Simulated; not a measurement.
## Hf$_{11}$FeS$_{36}$: geometry relaxation (part 1 of 3)

- system: Hf$_{11}$FeS$_{36}$ (defect cell, 48 atoms in the cell)
- method: DFT PBEsol, scalar-relativistic, plane waves, PAW, spin-polarised

The structure derives from a Materials Project entry. It belongs to a series of runs on one base structure; here: Fe on a Hf site (e), charge +0, atoms relaxed at the host's cell, started again with a moment of 2 μB. Figures and captions count atoms from 1; the log counts them from 0 in places.

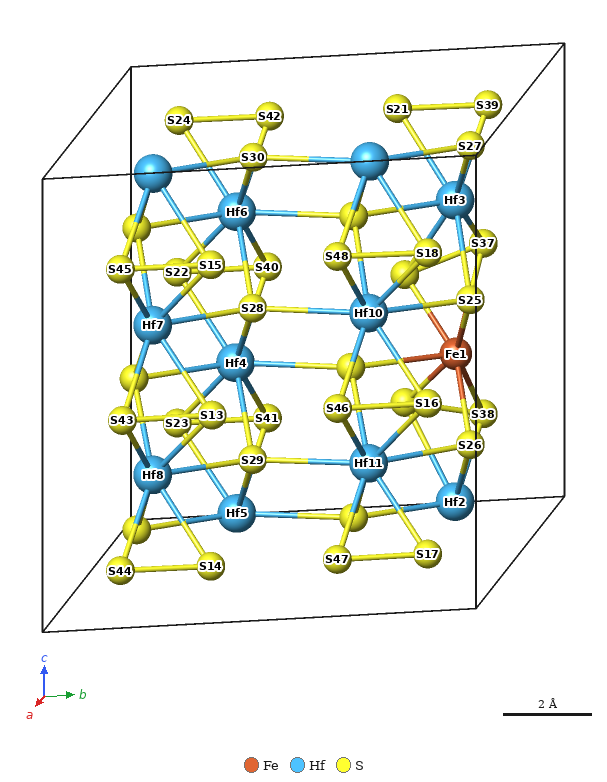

Figure 1. The starting structure (ball-and-stick view of the cell of the calculation, seen slightly off an axis; atoms are numbered from 1 in the order of the input). An atom can appear more than once, as a periodic image.

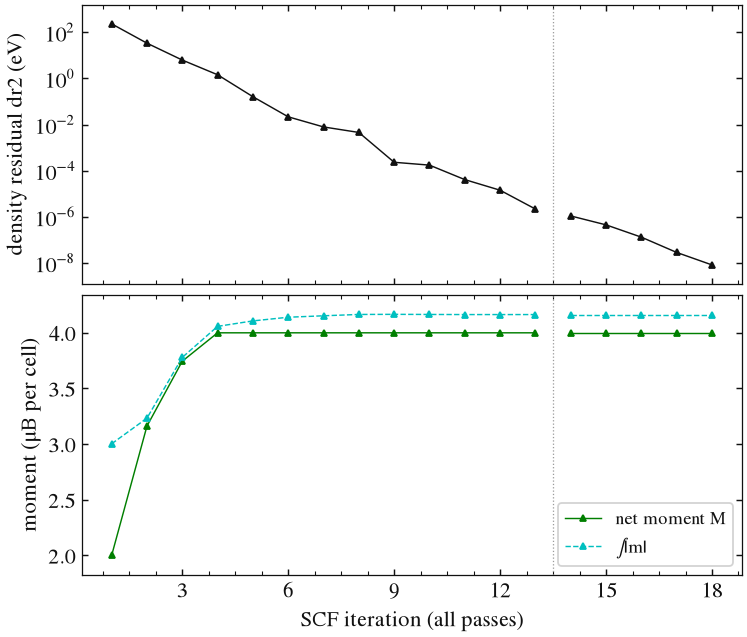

Figure 2. Convergence of the self-consistent field: density residual dr2 and magnetic moment against the SCF iteration. The dotted lines part the SCF passes of the relaxation: geometry steps, rejected trials and re-solves on a re-selected basis. The passes take 13 and 5 iterations. The net moment goes from 2.0 to 4.0 μB per cell.

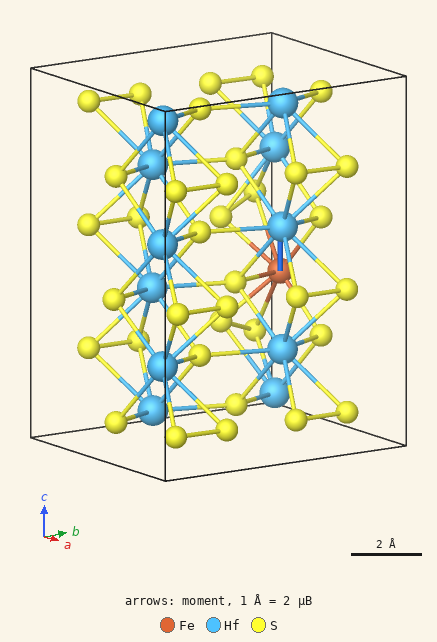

Figure 3. Magnetic moments of the sites as blue arrows (ball-and-stick view of the cell of the calculation, seen slightly off an axis); small moments hardly show. The run is collinear, so the axis drawn is arbitrary. Site moments: Fe1 (2.89 μB); S34 (0.09 μB); S31, S37, S38 (0.07 μB); S25, S26 (0.06 μB). They are counted near the atoms and needn't add up to the moment of the cell. Atoms are counted from 1 in the order of the input.

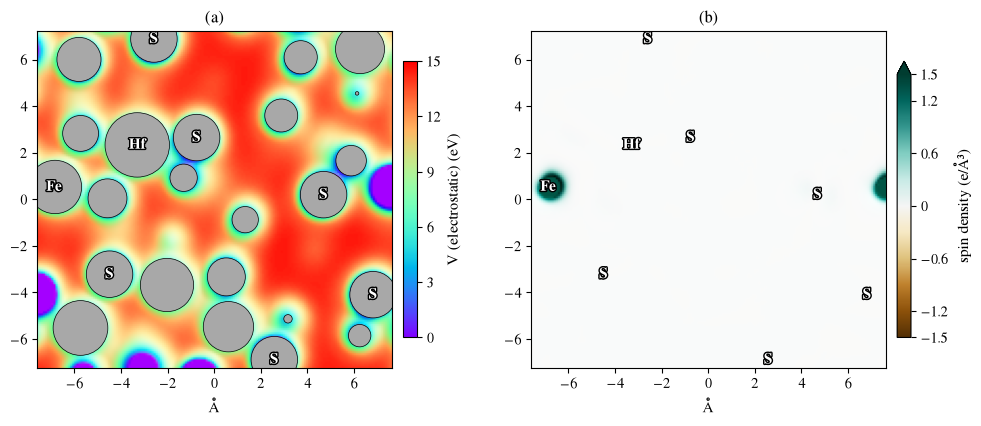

Figure 4. (a) electrostatic potential energy of an electron; (b) magnetisation density (up minus down) on the (111) plane of the calculation cell. Grey discs, where drawn, cover atomic cores. The section cuts through Fe, Hf and S sites. The spin density sits on Fe: +2.9 μB in one cell of 48 atoms. The cell of the calculation (48 atoms) carries 4.0 μB net. Outside the cores the potential energy rises away from the atoms and is highest about 2.0 Å from the nearest atoms; outside the discs it spans about 14 eV, and its zero is arbitrary. The fields are those of the smooth PAW valence density.

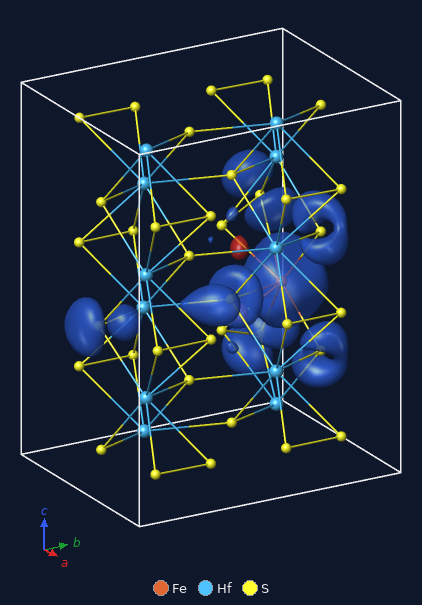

Figure 5. Isosurfaces of the magnetisation density (up minus down) at +0.015 (blue) and −0.015 e/Å³ (red), seen slightly off an axis. Sticks mark near contacts. The outline is the calculation cell. The spin density sits on Fe: +2.9 μB in one cell of 48 atoms. The cell of the calculation (48 atoms) carries 4.0 μB net.

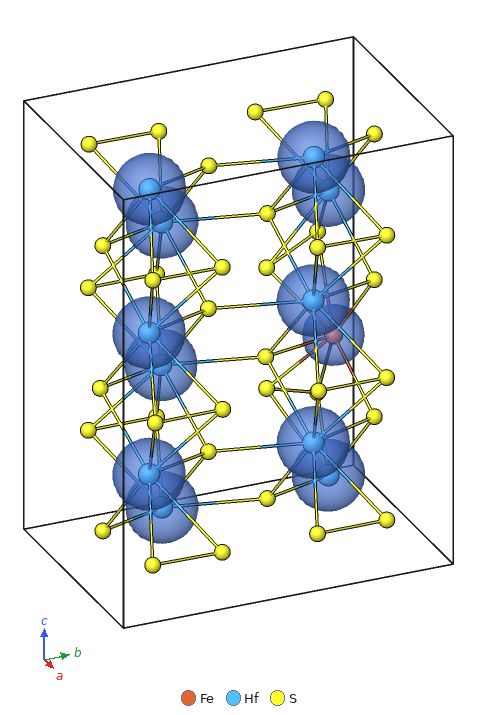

Figure 6. Isosurface of the valence pseudo-density at 1.5 e/Å³ (blue), seen slightly off an axis. Sticks mark near contacts. The outline is the calculation cell. At this value the density breaks into separate islands; it holds about 45 % of the electrons treated as valence (semicore included). It is pinched off along the S–S (2.04 Å), Fe–S (2.31 Å), Hf–S (2.54 Å) and S–S (2.08 Å) contacts. On the grid the lowest density along these lines, outside the cores, is 1 e/Å³ (S–S, 2.04 Å), 0.56 e/Å³ (Fe–S, 2.31 Å), 0.46 e/Å³ (Hf–S, 2.54 Å) and 0.91 e/Å³ (S–S, 2.08 Å).

The input and output of the run follow.

## Input file
```yaml
crystal:
  lattice:
    - [-3.8868307054, 0.0, -9.0236763314]
    - [10.0778773901, 0.0, 0.0355201768]
    - [0.0, -10.7040126094, 0.0]
  atoms:
    - { symbol: Fe, position: [0.3754897039, 0.8259498533, 0.4166666667], spin: 2.0 }
    - { symbol: Hf, position: [0.3484410541, 0.8186666946, 0.0842495858] }
    - { symbol: Hf, position: [0.3484410541, 0.8186666946, 0.7490837475] }
    - { symbol: Hf, position: [0.3453118678, 0.3115994529, 0.4166666667] }
    - { symbol: Hf, position: [0.3452250227, 0.3146453523, 0.0838877575] }
    - { symbol: Hf, position: [0.3452250227, 0.3146453523, 0.7494455758] }
    - { symbol: Hf, position: [0.6514317729, 0.1829854638, 0.5817560747] }
    - { symbol: Hf, position: [0.6514317729, 0.1829854638, 0.2515772587] }
    - { symbol: Hf, position: [0.6523526697, 0.1843143159, 0.9166666667] }
    - { symbol: Hf, position: [0.6510892673, 0.6811214045, 0.5824433362] }
    - { symbol: Hf, position: [0.6510892673, 0.6811214045, 0.2508899971] }
    - { symbol: Hf, position: [0.6501218961, 0.6834913697, 0.9166666667] }
    - { symbol: S, position: [0.8220986427, 0.3548859182, 0.4166666667] }
    - { symbol: S, position: [0.8249593171, 0.3526090412, 0.0840036221] }
    - { symbol: S, position: [0.8249593171, 0.3526090412, 0.7493297112] }
    - { symbol: S, position: [0.8226193136, 0.8518272893, 0.4166666667] }
    - { symbol: S, position: [0.8229983957, 0.8523907473, 0.084281672] }
    - { symbol: S, position: [0.8229983957, 0.8523907473, 0.7490516614] }
    - { symbol: S, position: [0.2070670238, 0.6739287593, 0.5576926381] }
    - { symbol: S, position: [0.2070670238, 0.6739287593, 0.2756406953] }
    - { symbol: S, position: [0.1719201241, 0.6499306892, 0.9166666667] }
    - { symbol: S, position: [0.1758276531, 0.1425512266, 0.5830243308] }
    - { symbol: S, position: [0.1758276531, 0.1425512266, 0.2503090025] }
    - { symbol: S, position: [0.1714938676, 0.1459400793, 0.9166666667] }
    - { symbol: S, position: [0.5536504919, 0.895682404, 0.576555375] }
    - { symbol: S, position: [0.5536504919, 0.895682404, 0.2567779583] }
    - { symbol: S, position: [0.5538368036, 0.8960600374, 0.9166666667] }
    - { symbol: S, position: [0.5515997733, 0.3931898687, 0.5836041224] }
    - { symbol: S, position: [0.5515997733, 0.3931898687, 0.2497292109] }
    - { symbol: S, position: [0.551175953, 0.3946806319, 0.9166666667] }
    - { symbol: S, position: [0.4434250568, 0.0976103373, 0.4166666667] }
    - { symbol: S, position: [0.4468789345, 0.1045585692, 0.0836929659] }
    - { symbol: S, position: [0.4468789345, 0.1045585692, 0.7496403675] }
    - { symbol: S, position: [0.4479966236, 0.5984520616, 0.4166666667] }
    - { symbol: S, position: [0.4445831972, 0.6043685885, 0.083970927] }
    - { symbol: S, position: [0.4445831972, 0.6043685885, 0.7493624063] }
    - { symbol: S, position: [0.1545979129, 0.8442084735, 0.6047262817] }
    - { symbol: S, position: [0.1545979129, 0.8442084735, 0.2286070516] }
    - { symbol: S, position: [0.1817460184, 0.8603488438, 0.9166666667] }
    - { symbol: S, position: [0.1735418142, 0.3502108333, 0.5835319959] }
    - { symbol: S, position: [0.1735418142, 0.3502108333, 0.2498013375] }
    - { symbol: S, position: [0.1773722086, 0.3558698643, 0.9166666667] }
    - { symbol: S, position: [0.8262057428, 0.1489353702, 0.4166666667] }
    - { symbol: S, position: [0.8201010102, 0.1430690604, 0.084238275] }
    - { symbol: S, position: [0.8201010102, 0.1430690604, 0.7490950583] }
    - { symbol: S, position: [0.8244490964, 0.6450332863, 0.4166666667] }
    - { symbol: S, position: [0.8191995649, 0.6433488127, 0.0824802795] }
    - { symbol: S, position: [0.8191995649, 0.6433488127, 0.7508530539] }
  host:
    lattice:
      - [5.0389386951, 0.0, 0.0177600884]
      - [0.0, 3.5680042031, 0.0]
      - [-1.1521079897, 0.0, 9.005916243]
    atoms:
      - { symbol: Hf, position: [0.2838760568, 0.75, 0.6526329099] }
      - { symbol: Hf, position: [0.7161239432, 0.25, 0.3473670901] }
      - { symbol: S, position: [0.8856724167, 0.75, 0.1765573062] }
      - { symbol: S, position: [0.1143275833, 0.25, 0.8234426938] }
      - { symbol: S, position: [0.238155745, 0.25, 0.446670725] }
      - { symbol: S, position: [0.761844255, 0.75, 0.553329275] }
      - { symbol: S, position: [0.5294644393, 0.25, 0.823746507] }
      - { symbol: S, position: [0.4705355607, 0.75, 0.176253493] }
basis:
  ecutwfc: 420
  xc_grid: 2
kpoints:
  mp_grid: { grid: [2, 2, 2], shift: [0.5, 0.5, 0.5] }
hamiltonian:
  xc: pbesol
scf:
  occupations: { method: gaussian, width: 0.01 }
output:
  forces: true
  stress: false
  eigenvalues: true
  populations: true
  charged_corrections: { defect_position: [0.34736709, 0.81562157, 0.41666667] }
  write_density: true
  write_potential: true
  elf: true
  volumetric_format: npy
magnetization:
  spin_polarized: true
relax:
  adjacent_minimum: "off"
  f_tol: 0.025
  max_steps: 45
```

Launch command:
```bash
dft run input.yaml --threads 4 --pin off --max-ram 10240MiB --backend cpu --events-out ev --progress --plain --runs-dir out
```

## What the program printed
```
Engine: dft, x86_64-unknown-linux-gnu
Pseudopotentials: kind: paw
Pseudopotential: Fe, paw, valence charge 16, recommended cutoff 420 eV (normal), Fe.paw
Pseudopotential: Hf, paw, valence charge 26, recommended cutoff 420 eV (normal), Hf.paw
Pseudopotential: S, paw, valence charge 6, recommended cutoff 420 eV (normal), S.paw
Functional definition: PBEsol
  exchange = pbesol_x
  correlation = pbesol_c
Crystal: 48 atoms, lattice volume = 971.940 Å³
Basis set: ecut = 420 eV, 19015 PW (Γ), exchange–correlation on 144×144×144 points (8 copies of the dense FFT grid, shifted against one another)
Bands: 312, of which v1, the nominal top of the filled ones, is band 259 counted from 1 (258 counted from 0)
Symmetry: 2 space group operations
Space group: Pm (ITA 6), of the structure as read, at distance tolerance 9.9e-5 Å
Magnetic group: BNS 6.18 (UNI 25), of the structure as read, at distance tolerance 9.9e-5 Å
k-points: 2 of 8 (time reversal used)
Non-local potential: Fe, projectors of the file, l = 0: 3, l = 1: 2, l = 2: 3, l = 3: 1
Non-local potential: Hf, projectors of the file, l = 0: 3, l = 1: 2, l = 2: 2, l = 3: 3
Non-local potential: S, projectors of the file, l = 0: 2, l = 1: 2, l = 2: 2
PAW form: soft (Blöchl's): semilocal exchange-correlation on the pseudo side does not see the compensation charge
PAW frozen core: Fe, regenerated for the run's functional, and the local potential with it (the file was generated under x = pbe(κ = 0.804, μ = 0.2195149727645171), c = pbe(β = 0.06672455060314922))
PAW frozen core: Hf, regenerated for the run's functional, and the local potential with it (the file was generated under x = pbe(κ = 0.804, μ = 0.2195149727645171), c = pbe(β = 0.06672455060314922))
PAW frozen core: S, regenerated for the run's functional, and the local potential with it (the file was generated under x = pbe(κ = 0.804, μ = 0.2195149727645171), c = pbe(β = 0.06672455060314922))
PAW one-centre angular grid: Fe, 590 points (default); XC on 64 Gauss nodes
PAW one-centre angular grid: Hf, 590 points (default); XC on 64 Gauss nodes
PAW one-centre angular grid: S, 110 points (default); XC on 64 Gauss nodes
Initial density: superposition of atomic densities (chi_scale 0.1, normalization cell, long waves kept (reshape's long-wave potential 0.52 eV rms))
Starting moments: Σ|m| = 2 μB on 1 of 48 sites
Initial wavefunctions: pseudopotential atomic-orbital guess
Functional: x = pbesol(κ = 0.804, μ = 0.12345679012345678), c = pbesol(β = 0.046)
SCF iter   1: F=—  HF=-207968.853893 eV  |F-HF|=—  |Δ(HF+E_count)|=         —  Δρ=3.75e-2 (↑3.48e-2 ↓3.75e-2)  dr2=2.32e2  dr2_m=2.75e-1  M=2.000 μB ∫|m|=3.003 μB  β_m=0.30  ethr=3.10e-3  ⟨swp⟩=6.0  Hψ=4987  notcnv=0
Mixer restart at iter 1: flushing history
preconditioner: auto → Resta (q_TF=auto, 2.457 Å⁻¹)  ε∞=5.7  [insulator: Δε(μ)=0.242 eV  Ē_g=11.290 eV  σ=0.010 eV  W_gap=1.00  n_scr=238 (ndim 8)  ℏωp=24.5 eV  f_vac=0.033  D(μ)=0.00/eV (n_scr^D=0)  ε∞_Penn≈5.7]
spin=Collinear: Resta preconditioning applied to the charge; magnetization (m = ρ↑ − ρ↓) channel mixes plain (no charge-response kernel on spin).
SCF iter   2: F=—  HF=-207943.396029 eV  |F-HF|=—  |Δ(HF+E_count)|=    2.55e1  Δρ=2.11e-2 (↑2.11e-2 ↓1.81e-2)  dr2=3.37e1  dr2_m=8.22e-1  M=3.162 μB ∫|m|=3.233 μB  β_m=0.36  ethr=3.10e-3  ⟨swp⟩=3.5  Hψ=2511  notcnv=0  defer=194
SCF iter   3: F=—  HF=-207939.204593 eV  |F-HF|=—  |Δ(HF+E_count)|=    4.19e0  Δρ=1.44e-2 (↑1.05e-2 ↓1.44e-2)  dr2=6.25e0  dr2_m=4.60e-1  M=3.745 μB ∫|m|=3.779 μB  β_m=0.43  ethr=3.10e-3  ⟨swp⟩=3.0  Hψ=2478  notcnv=0  defer=184
SCF iter   4: F=—  HF=-207938.082697 eV  |F-HF|=—  |Δ(HF+E_count)|=    1.12e0  Δρ=9.57e-3 (↑9.57e-3 ↓4.75e-3)  dr2=1.44e0  dr2_m=1.95e-1  M=4.000 μB ∫|m|=4.058 μB  β_m=0.47  ethr=1.21e-3  ⟨swp⟩=4.2  Hψ=2311  notcnv=0  defer=184
SCF iter   5: F=—  HF=-207938.112763 eV  |F-HF|=—  |Δ(HF+E_count)|=   3.01e-2  Δρ=2.20e-3 (↑2.10e-3 ↓2.20e-3)  dr2=1.61e-1  dr2_m=1.41e-2  M=4.000 μB ∫|m|=4.107 μB  β_m=0.51  ethr=2.79e-4  ⟨swp⟩=4.0  Hψ=2528  notcnv=0  defer=186
SCF iter   6: F=—  HF=-207938.107379 eV  |F-HF|=—  |Δ(HF+E_count)|=         —  Δρ=1.49e-3 (↑1.49e-3 ↓1.32e-3)  dr2=2.16e-2  dr2_m=1.20e-2  M=4.000 μB ∫|m|=4.140 μB  β_m=0.51  ethr=3.11e-5  ⟨swp⟩=3.2  Hψ=2272  notcnv=0  defer=186
SCF iter   7: F=—  HF=-207938.112475 eV  |F-HF|=—  |Δ(HF+E_count)|=   5.10e-3  Δρ=8.54e-4 (↑6.07e-4 ↓8.54e-4)  dr2=7.87e-3  dr2_m=2.64e-3  M=4.000 μB ∫|m|=4.153 μB  β_m=0.75  ethr=4.16e-6  ⟨swp⟩=2.8  Hψ=2012  notcnv=0  defer=186
SCF iter   8: F=—  HF=-207938.123370 eV  |F-HF|=—  |Δ(HF+E_count)|=   1.09e-2  Δρ=3.87e-4 (↑2.21e-4 ↓3.87e-4)  dr2=4.54e-3  dr2_m=1.12e-4  M=4.000 μB ∫|m|=4.165 μB  β_m=0.78  ethr=1.52e-6  ⟨swp⟩=2.5  Hψ=2288  notcnv=0  defer=186
SCF iter   9: F=—  HF=-207938.123698 eV  |F-HF|=—  |Δ(HF+E_count)|=   3.28e-4  Δρ=9.61e-5 (↑9.61e-5 ↓6.49e-5)  dr2=2.31e-4  dr2_m=2.08e-5  M=4.000 μB ∫|m|=4.166 μB  β_m=0.70  ethr=8.77e-7  ⟨swp⟩=2.8  Hψ=2286  notcnv=0  defer=186
SCF iter  10: F=—  HF=-207938.123656 eV  |F-HF|=—  |Δ(HF+E_count)|=   4.21e-5  Δρ=9.43e-5 (↑3.81e-5 ↓9.43e-5)  dr2=1.74e-4  dr2_m=1.18e-5  M=4.000 μB ∫|m|=4.165 μB  β_m=0.83  ethr=4.45e-8  ⟨swp⟩=2.0  Hψ=2292  notcnv=0  defer=186
SCF iter  11: F=—  HF=-207938.123712 eV  |F-HF|=—  |Δ(HF+E_count)|=   5.61e-5  Δρ=2.49e-5 (↑2.49e-5 ↓2.43e-5)  dr2=4.10e-5  dr2_m=1.91e-7  M=4.000 μB ∫|m|=4.164 μB  β_m=0.85  ethr=3.37e-8  ⟨swp⟩=2.0  Hψ=2269  notcnv=0  defer=186
SCF iter  12: F=—  HF=-207938.123732 eV  |F-HF|=—  |Δ(HF+E_count)|=   2.04e-5  Δρ=1.76e-5 (↑1.21e-5 ↓1.76e-5)  dr2=1.42e-5  dr2_m=3.98e-7  M=4.000 μB ∫|m|=4.164 μB  β_m=0.68  ethr=7.91e-9  ⟨swp⟩=2.0  Hψ=2288  notcnv=0  defer=186
SCF iter  13: F=-207938.123730 eV  HF=-207938.123730 eV  |F-HF|=2.68e-7  |Δ(HF+E_count)|=   2.10e-6  Δρ=8.65e-6 (↑5.50e-6 ↓8.65e-6)  dr2=2.17e-6  dr2_m=5.02e-8  M=4.000 μB ∫|m|=4.164 μB  ethr=2.74e-9  ⟨swp⟩=15.0  Hψ=12169  notcnv=0
SCF 1 converged in 13 iterations: F = -207938.123730 eV  dr2 = 2.17e-6
  greatest PAW one-centre occupation: 1.003 electrons in one spin orbital (limit 2), on the Fe atom at site 0 (counted from 0), in its partial waves of l = 1
relax step   1: F+E_penalty+E_count = -207938.12372970 eV  Δ(F+E_penalty+E_count) = +0.000e0 eV  max|allowed force component| = 2.004e-2 eV/Å  Δτ_max = 0.0000 Å  (13 SCF iters, dr2 threshold 1.56e-5 eV, accepted)
Initial density: handed on by an earlier stage of this run
Starting moments: Σ|m| = 2 μB on 1 of 48 sites; this step starts from the density that it was given
Initial wavefunctions: those handed on with the density
iter 1 solved again at ethr=2.10e-10 eV; its pass at ethr=3.10e-3 eV (dr2=1.09e-6 eV) is discarded
```

Timing: the PBEsol relaxation behind this (48 atoms in its input) took 5 min on 4 threads of Intel Xeon at 2.5 GHz (Skylake/Cascade Lake), with a peak memory of 5.4 GiB. The machine was shared, so the time is rough. The program was a development build.
